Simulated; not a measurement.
# Band structure of AlP

AlP in the hexagonal space group P6₃mc; a = 3.830 Å and c = 6.290 Å. The bands below were taken from an LDA calculation by the program (a plane-wave cutoff of 653 eV and 9 × 9 × 4 k-points). Dots are the computed points. Zero is the top of the valence band.

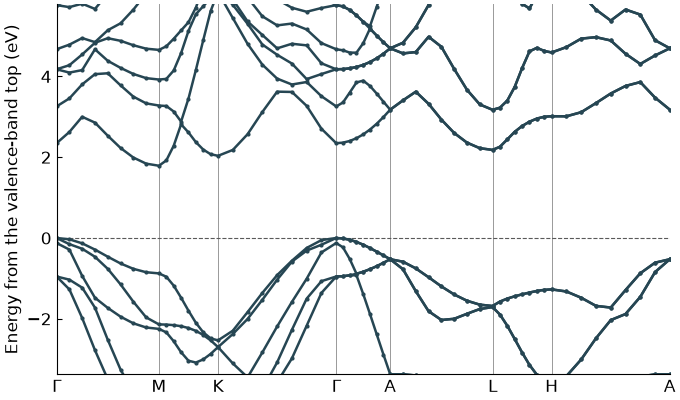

On the lines shown, the highest filled state is at Γ, the lowest empty one at M. The gap between them is 1.79 eV and indirect; the smallest vertical gap is 2.35 eV, at Γ. Gaps from LDA tend to fall short of measured ones, often by a third or more. This is not the usual form of AlP, which has the space group F4̄3m.

```
point  highest filled (eV)  lowest empty (eV)  difference (eV)
    Γ                 0.00               2.35             2.35
    M                −0.88               1.79             2.67
    K                −2.53               2.04             4.57
    A                −0.52               3.18             3.70
    L                −1.68               2.18             3.86
    H                −1.27               3.02             4.29
```

Wall times of the underlying runs (LDA, AlP, 4 atoms, k-mesh 9×9×4, cutoff 653.1 eV), all on 4 threads of Arm Neoverse V1, shared host:

| run | dense mesh | wall time |
| --- | --- | --- |
| relaxation of atoms | – | 4 s |
| SCF, dense-mesh levels and bands, from a saved state | 18×18×10 | 14 s |
